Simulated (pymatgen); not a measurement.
# How thermal motion changes the powder pattern of Li₂MnP₂O₇

Li₂MnP₂O₇, monoclinic, space group C2/c (No. 15); a = 15.609 Å, b = 5.030 Å, c = 9.021 Å and β = 114.8° (computed by DFT). The lines were computed for Cu Kα radiation (1.5418 Å) by kinematic theory, once with the atoms at rest and then with B factors that average 0.33 Å², 0.67 Å² and 1.33 Å². Each pattern is scaled to its strongest line; the right panel compares each line with its height for atoms at rest, relative to the line at the lowest angle.

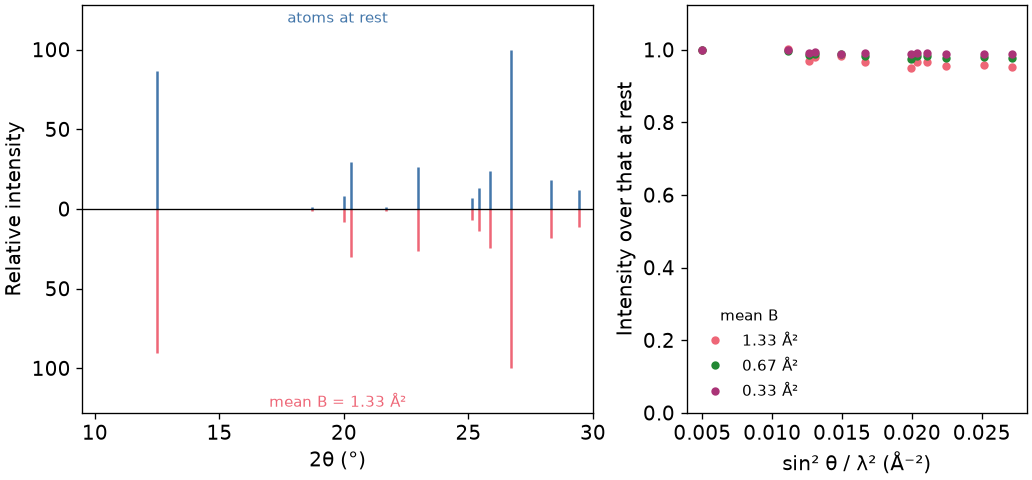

Thermal motion leaves every line where it is and weakens it by exp(−2B sin² θ/λ²), the more the higher the angle. (202) at 29.42°, the line at the highest angle that all runs share, keeps 95 % of its intensity when B averages 1.33 Å², measured against (200) at 12.49°. The formula with that mean B gives 94 %. The run says nothing on whether this crystal structure is the stable one.

Run times and hardware (pymatgen, X-ray powder pattern, Li2MnP2O7): 4 runs, 2.3 to 2.4 s each, on 1 thread of Arm Neoverse N1, shared host.
